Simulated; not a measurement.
# CrAgO2: a scan of the volume, part 2 of 3

Aim, for CrAgO2: follow the energy without spin against volume.

DFT PBE+U, scalar-relativistic, plane waves, PAW. Earlier steps stand in the parts before.

### 7 V/V0 = 1, start: no spin polarisation

Contents of input.yaml:

```yaml
crystal:
  lattice:
    - [1.4925009028, 0.861695798, 6.17]
    - [-1.4925009028, 0.861695798, 6.17]
    - [0.0, -1.723391596, 6.17]
  atoms:
    - { symbol: Cr, position: [0.5, 0.5, 0.5] }
    - { symbol: Ag, position: [0.0, 0.0, 0.0] }
    - { symbol: O, position: [0.1119, 0.1119, 0.1119] }
    - { symbol: O, position: [0.8881, 0.8881, 0.8881] }
basis:
  ecutwfc: 420
kpoints:
  mp_grid: { grid: [12, 12, 12] }
hamiltonian:
  xc: pbe
  hubbard: { sites: [{ species: Cr, l: d, u_eff: 3.7 }] }
scf:
  occupations: { method: gaussian, width: 0.02 }
output:
  forces: true
  stress: true
  eigenvalues: true
  write_density: true
  write_potential: true
  elf: true
  volumetric_format: npy
```

Launch:

```console
$ dft run input.yaml --threads 1 --pin off --max-ram 2560MiB --backend cpu --events-out ev --progress --plain --runs-dir out
```

The program printed:

```text
Warning: RAYON_NUM_THREADS=1 ignored (pool sized by the plan → 1); use --threads N
basis.fft_grid_basis auto: the FFT boxes are laid along the combinations [[1, -1, 0], [0, 1, 0], [0, -1, 1]] of the cell's own vectors, 2.985, 6.406 and 2.985 Å long. The dense box has 20×45×20 points. Along the cell's own vectors, as sized, it would have 45×45×45, 5.06 times as many. Of the 12 symmetry operations that the crystal satisfies within crystal.symmetry.tolerance (time reversal apart; of a slab, those that keep its plane) the dense box along the cell's own vectors carries 12, and the one as laid loses 8 of those. basis.fft_grid_basis: typed keeps the cell's own vectors: state it where this run's energies or levels are differenced outside the engine with another run's, or held beside a run that keeps those vectors. Those combinations have planes normal to reciprocal vector 3, as the cell's own vectors have. Each planar average written beside output.write_density, output.write_potential has a row for each plane of the box: 20. The volumetric files lie along those combinations, not along the cell's own vectors: a cube or XSF file states them, and fields.json those of NumPy files.
Cr: projections on atomic orbitals take those of the free atom [Ne] 3s2 3p6 3d5 4s1, of charge +0.00 (hamiltonian.pseudopotentials.projection_atoms); the dataset's partial waves leave at most 7.0e-7 of an orbital's norm unspanned inside its sphere
Ag: projections on atomic orbitals take those of the free atom [Ar 3d10] 4s2 4p6 4d10 5s1, of charge +0.00 (hamiltonian.pseudopotentials.projection_atoms); the dataset's partial waves leave at most 1.2e-5 of an orbital's norm unspanned inside its sphere
O: projections on atomic orbitals take those of the free atom [He] 2s2 2p4, of charge +0.00 (hamiltonian.pseudopotentials.projection_atoms); the dataset's partial waves leave at most 1.9e-8 of an orbital's norm unspanned inside its sphere
Engine: dft, aarch64-unknown-linux-gnu
Pseudopotentials: kind: paw
Pseudopotential: Cr, paw, valence charge 14, recommended cutoff 420 eV (normal), Cr.paw
Pseudopotential: Ag, paw, valence charge 19, recommended cutoff 420 eV (normal), Ag.paw
Pseudopotential: O, paw, valence charge 6, recommended cutoff 420 eV (normal), O.paw
Functional definition: PBE
  parameter kappa = 0.804
  parameter beta = 0.06672455060314922
  exchange = pbe_x(kappa = kappa, mu = beta*pi^2/3)
  correlation = pbe_c(beta = beta)
Crystal: 4 atoms, lattice volume = 47.611 Å³
Basis set: ecut = 420 eV, 915 PW (Γ), FFT grids on a1−a2, a2, −a2+a3, exchange–correlation on 40×90×40 points (8 copies of the dense FFT grid, shifted against one another)
Bands: 27, of which v1, the nominal top of the filled ones, is band 23 counted from 1 (22 counted from 0)
Symmetry: 12 space group operations
Space group: R-3m (ITA 166), of the structure as read, at distance tolerance 3.6e-5 Å
k-points: 189 of 1728
Non-local potential: Cr, projectors of the file, l = 0: 3, l = 1: 2, l = 2: 3, l = 3: 1
Non-local potential: Ag, projectors of the file, l = 0: 3, l = 1: 2, l = 2: 2, l = 3: 1
Non-local potential: O, projectors of the file, l = 0: 2, l = 1: 2, l = 2: 1
PAW form: soft (Blöchl's): semilocal exchange-correlation on the pseudo side does not see the compensation charge
PAW one-centre angular grid: Cr, 590 points (default); XC on 64 Gauss nodes
PAW one-centre angular grid: Ag, 590 points (default); XC on 64 Gauss nodes
PAW one-centre angular grid: O, 110 points (default); XC on 64 Gauss nodes
Initial density: superposition of atomic densities (chi_scale 0.1, normalization cell, long waves of neutral atoms under a Hubbard term (reshape's long-wave potential 0.55 eV rms, cloud 2.11 Å wide))
Initial wavefunctions: pseudopotential atomic-orbital guess
Functional: x = pbe(κ = 0.804, μ = 0.2195149727645171), c = pbe(β = 0.06672455060314922)
SCF iter   1: F=—  HF=-12097.934389 eV  |F-HF|=—  |Δ(HF+E_count)|=         —  Δρ=8.67e-2  dr2=4.81e0  ethr=3.10e-3  ⟨swp⟩=4.7  Hψ=17506  notcnv=0
preconditioner: auto → Kerker (q_TF=auto, 2.703 Å⁻¹)  [metal: Δε(μ)=0.007 eV  Ē_g=8.807 eV  σ=0.020 eV  W_gap=0.19  n_scr=16 (ndim 8)  ℏωp=29.0 eV  f_vac=0.000  D(μ)=2.48/eV (n_scr^D=30)]
SCF iter   2: F=—  HF=-12097.950812 eV  |F-HF|=—  |Δ(HF+E_count)|=   1.64e-2  Δρ=5.44e-2  dr2=8.08e-1  ethr=3.10e-3  ⟨swp⟩=2.1  Hψ=10722  notcnv=0  defer=89
SCF iter   3: F=—  HF=-12097.920586 eV  |F-HF|=—  |Δ(HF+E_count)|=   3.02e-2  Δρ=2.95e-2  dr2=4.16e-1  ethr=1.80e-3  ⟨swp⟩=2.0  Hψ=10481  notcnv=0  defer=27
SCF iter   4: F=—  HF=-12098.003152 eV  |F-HF|=—  |Δ(HF+E_count)|=   8.26e-2  Δρ=2.07e-2  dr2=1.37e-1  ethr=9.25e-4  ⟨swp⟩=2.8  Hψ=8388  notcnv=0  defer=27
SCF iter   5: F=—  HF=-12098.056681 eV  |F-HF|=—  |Δ(HF+E_count)|=   5.35e-2  Δρ=1.37e-2  dr2=3.52e-2  ethr=3.04e-4  ⟨swp⟩=2.1  Hψ=7534  notcnv=0  defer=84
SCF iter   6: F=—  HF=-12098.125490 eV  |F-HF|=—  |Δ(HF+E_count)|=   6.88e-2  Δρ=9.04e-3  dr2=2.23e-2  ethr=7.82e-5  ⟨swp⟩=2.1  Hψ=9475  notcnv=0  defer=84
SCF iter   7: F=—  HF=-12098.158591 eV  |F-HF|=—  |Δ(HF+E_count)|=   3.31e-2  Δρ=5.29e-3  dr2=1.25e-2  ethr=4.95e-5  ⟨swp⟩=2.3  Hψ=9422  notcnv=0  defer=84
SCF iter   8: F=—  HF=-12098.154074 eV  |F-HF|=—  |Δ(HF+E_count)|=   4.52e-3  Δρ=4.38e-3  dr2=4.00e-3  ethr=2.77e-5  ⟨swp⟩=2.1  Hψ=10914  notcnv=0  defer=43
SCF iter   9: F=—  HF=-12098.158186 eV  |F-HF|=—  |Δ(HF+E_count)|=   4.11e-3  Δρ=1.24e-3  dr2=9.32e-4  ethr=8.90e-6  ⟨swp⟩=2.6  Hψ=9038  notcnv=0  defer=43
SCF iter  10: F=—  HF=-12098.158339 eV  |F-HF|=—  |Δ(HF+E_count)|=   1.52e-4  Δρ=9.93e-4  dr2=4.76e-4  ethr=2.07e-6  ⟨swp⟩=2.0  Hψ=7911  notcnv=0  defer=35
SCF iter  11: F=—  HF=-12098.158439 eV  |F-HF|=—  |Δ(HF+E_count)|=   1.01e-4  Δρ=2.96e-4  dr2=5.28e-5  ethr=1.06e-6  ⟨swp⟩=1.9  Hψ=5505  notcnv=0  defer=25
SCF iter  12: F=—  HF=-12098.158418 eV  |F-HF|=—  |Δ(HF+E_count)|=   2.09e-5  Δρ=3.08e-4  dr2=2.05e-5  ethr=1.17e-7  ⟨swp⟩=2.0  Hψ=5552  notcnv=0  defer=23
SCF iter  13: F=—  HF=-12098.158429 eV  |F-HF|=—  |Δ(HF+E_count)|=   1.01e-5  Δρ=6.20e-5  dr2=5.92e-7  ethr=4.55e-8  ⟨swp⟩=2.0  Hψ=9136  notcnv=0  defer=23
SCF iter  14: F=-12098.158429 eV  HF=-12098.158429 eV  |F-HF|=1.62e-9  |Δ(HF+E_count)|=   5.16e-7  Δρ=1.14e-5  dr2=3.23e-8  ethr=2.22e-10  ⟨swp⟩=6.6  Hψ=32147  notcnv=0
SCF 1 converged in 14 iterations: F = -12098.158429 eV  dr2 = 3.23e-8
SCF converged after 14 iterations
Free energy (F): -12098.158429 eV
Harris-Foulkes:  -12098.158429 eV  (|F-HF|=1.62e-9)
Internal energy: -12098.157418 eV  (E = F + TS)
E sigma→0 (E₀):  -12098.157924 eV
Entropy (-TS):   -0.001011 eV (-0.253 meV/atom)
Fermi energy:    13.345640 eV
--- Per-component energies (eV) ---
  E_band       = -514.222505
  E_kinetic    = 1216.457766
  E_local      = -4598.020883  (includes V_loc(G=0)·N_el)
  E_nonlocal   = 255.416031
  E_hartree    = 1965.014547
  E_xc         = -469.861176
  E_vxc        = -598.384051  (∫ρ·V_xc dr)
  E_hubbard    = 3.323640  (on-site DFT+U / exact-exchange correction)
  E_vhub       = -1.609833  (the Hubbard potential's part of the band-sum identity)
  E_paw        = -5411.227017  (= ΣΔE_a)
  E_vpaw       = -718.114640  (= ΣTr[D̂ρ^β])
  E_aug_tail   = 0.005478  (compensation charges beyond the density's cutoff)
  E_ewald      = -5059.265804
  E_smearing   = -0.001011  (= −TS)
  E_closure    = -0.000000  (closes the sum)
  Σ components = -12098.158429   (vs F -12098.158429, Δ=0.00e0)
--- Forces (eV/Å), atoms counted from 1 ---
  atom   1  Cr     0.00000000    -0.00000000     0.00000000
  atom   2  Ag     0.00000000     0.00000000     0.00000000
  atom   3  O      0.00000000     0.00000000     0.43990118
  atom   4  O      0.00000000    -0.00000000    -0.43990118
  max |Σ_I F_I| component: 5.55e-17 eV/Å
--- Stress (GPa, compression-positive) ---
       -4.090088       0.000000       0.000000
        0.000000      -4.090088      -0.000000
        0.000000      -0.000000       9.935021
  P = ⅓ Tr σ = 0.5849 GPa (5.849 kbar)
--- Band table (eV; the first three rows and the last of 189) ---
  k-point 0: bands = ["-78.6681", "-59.4275", "-42.2096", "-42.0868", "-42.0868", "-31.1306", "-31.1306", "-29.8501", "-7.1427", "-5.6262", "4.7186", "7.3973", "7.4278", "7.4278", "8.7923", "8.7923", "9.0544", "9.7686", "9.7686", "10.2363", "10.2363", "11.9520", "13.1802", "13.1802", "14.5499", "16.2762", "16.2762"]
  k-point 1: bands = ["-78.6675", "-59.4250", "-42.2089", "-42.0924", "-42.0882", "-31.1430", "-31.1332", "-29.8475", "-7.0736", "-5.6263", "4.8117", "7.2095", "7.4695", "7.5177", "8.7457", "8.8729", "9.2305", "9.7218", "9.7320", "9.9357", "10.1553", "11.9874", "13.2107", "13.2605", "14.6430", "16.0990", "16.2599"]
  k-point 2: bands = ["-78.6660", "-59.4188", "-42.2071", "-42.1079", "-42.0922", "-31.1765", "-31.1405", "-29.8404", "-6.8802", "-5.6317", "5.0708", "6.8225", "7.5837", "7.7871", "8.6249", "9.0964", "9.1095", "9.4688", "9.5603", "9.8220", "10.0525", "12.0899", "13.2431", "13.4182", "14.8024", "15.8228", "16.2373"]
  k-point 188: bands = ["-78.6663", "-59.4276", "-42.2098", "-42.0868", "-42.0868", "-31.1306", "-31.1306", "-29.8502", "-7.0308", "-5.7987", "5.7606", "7.0625", "7.5499", "7.6164", "7.6164", "8.7931", "8.7931", "8.9609", "8.9609", "10.9784", "10.9784", "12.8156", "13.1481", "13.1481", "15.3887", "16.1663", "16.1663"]
Occupation matrices written to <dir>
```

Run time: 25 s. Hardware: 1 thread of Arm Neoverse V2, shared host; peak memory 0.61 GiB.

The maps below are laid out on this run's own conventional cell (a, b, c = 2.985, 2.985, 18.510 Å).

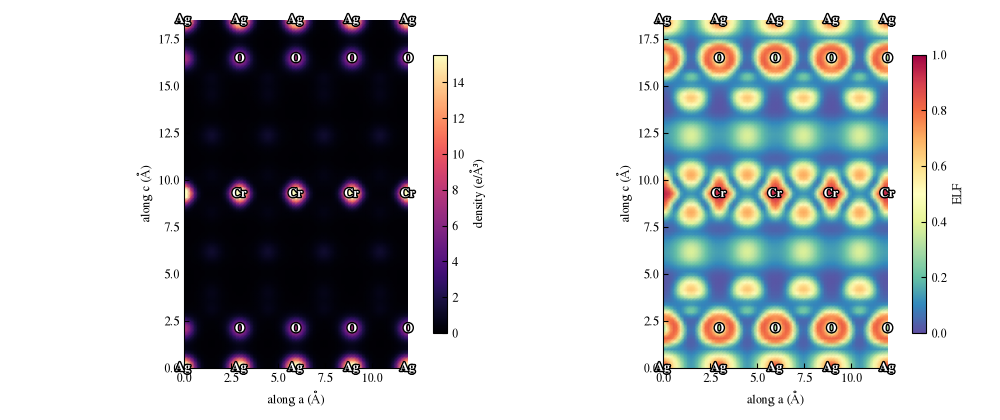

Density (left) and ELF (right) in a lattice plane of the grid's cell (edges 2.99 and 18.51 Å, at 0.000 of the third edge), which holds Cr and Ag and O. Only atoms in the plane are labelled; the density scale stops at 15.55 e/Å³. Both are smooth fields of the valence electrons: close to the nuclei they are not physical.

The highest ELF values outside the cores: 0.85 on the O–Cr line, 0.7 Å from O; 0.84 in the shell around O, 0.6 Å from O; 0.82 beside O, off the lines to its neighbours, 0.6 Å from O.

Read-out: -3024.5395 eV/atom at zero smearing, pressure 0.58 GPa, largest force 0.440 eV/Å and no gap on the mesh. The log warns that the count of filled bands differs between k-points.

### 8 V/V0 = 1.04, start: no spin polarisation

Edit input.yaml of step 7 so:

```diff
@@ -2,5 +2,5 @@
   lattice:
-    - [1.4925009028, 0.861695798, 6.17]
-    - [-1.4925009028, 0.861695798, 6.17]
-    - [0.0, -1.723391596, 6.17]
+    - [1.5121413249, 0.873035201, 6.2511935216]
+    - [-1.5121413249, 0.873035201, 6.2511935216]
+    - [0.0, -1.7460704019, 6.2511935216]
   atoms:
@@ -23,5 +23 @@
   eigenvalues: true
-  write_density: true
-  write_potential: true
-  elf: true
-  volumetric_format: npy
```

Launch:

```console
$ dft run input.yaml --threads 1 --pin off --max-ram 2560MiB --backend cpu --events-out ev --progress --plain --runs-dir out
```

The program printed, cut to the lines that bear on the results:

```text
Warning: RAYON_NUM_THREADS=1 ignored (pool sized by the plan → 1); use --threads N
[...]
Cr: projections on atomic orbitals take those of the free atom [Ne] 3s2 3p6 3d5 4s1, of charge +0.00 (hamiltonian.pseudopotentials.projection_atoms); the dataset's partial waves leave at most 7.0e-7 of an orbital's norm unspanned inside its sphere
[...]
  atom   2  Ag     0.00000000     0.00000000    -0.00000000
  atom   3  O      0.00000000     0.00000000     0.63120102
  atom   4  O      0.00000000    -0.00000000    -0.63120102
[...]
--- Stress (GPa, compression-positive) ---
       -8.853080       0.000000       0.000000
        0.000000      -8.853080       0.000000
       -0.000000       0.000000       1.887853
  P = ⅓ Tr σ = -5.2728 GPa (-52.728 kbar)
--- Band table (eV; the first three rows and the last of 189) ---
[... band rows left out ...]
[...]
Occupation matrices written to <dir>
```

Wall time 20 s (1 thread of Arm Neoverse V2, shared host); peak memory 0.63 GiB.

This run gives -3024.5322 eV/atom at zero smearing, pressure -5.27 GPa, largest force 0.631 eV/Å and no gap on the mesh. The log warns that the count of filled bands differs between k-points.

### 9 V/V0 = 1.1, start: no spin polarisation

Edit input.yaml of step 8 so:

```diff
@@ -2,5 +2,5 @@
   lattice:
-    - [1.5121413249, 0.873035201, 6.2511935216]
-    - [-1.5121413249, 0.873035201, 6.2511935216]
-    - [0.0, -1.7460704019, 6.2511935216]
+    - [1.5406790043, 0.8895114378, 6.3691683124]
+    - [-1.5406790043, 0.8895114378, 6.3691683124]
+    - [0.0, -1.7790228757, 6.3691683124]
   atoms:
```

Launch:

```console
$ dft run input.yaml --threads 1 --pin off --max-ram 2560MiB --backend cpu --events-out ev --progress --plain --runs-dir out
```

The program printed, cut to the lines that bear on the results:

```text
Warning: RAYON_NUM_THREADS=1 ignored (pool sized by the plan → 1); use --threads N
[...]
Cr: projections on atomic orbitals take those of the free atom [Ne] 3s2 3p6 3d5 4s1, of charge +0.00 (hamiltonian.pseudopotentials.projection_atoms); the dataset's partial waves leave at most 7.0e-7 of an orbital's norm unspanned inside its sphere
[...]
  atom   2  Ag    -0.00000000     0.00000000     0.00000000
  atom   3  O      0.00000000    -0.00000000     0.89010295
  atom   4  O      0.00000000     0.00000000    -0.89010295
[...]
--- Stress (GPa, compression-positive) ---
      -13.939303       0.000000       0.000000
        0.000000     -13.939303      -0.000000
        0.000000      -0.000000      -7.389707
  P = ⅓ Tr σ = -11.7561 GPa (-117.561 kbar)
--- Band table (eV; the first three rows and the last of 189) ---
[... band rows left out ...]
[...]
Occupation matrices written to <dir>
```

Wall time 21 s (1 thread of Arm Neoverse V2, shared host); peak memory 0.65 GiB.

Read-out: -3024.4931 eV/atom at zero smearing, pressure -11.76 GPa, largest force 0.890 eV/Å and no gap on the mesh. The log warns that the count of filled bands differs between k-points.

(Part 2 of 3 ends here.)
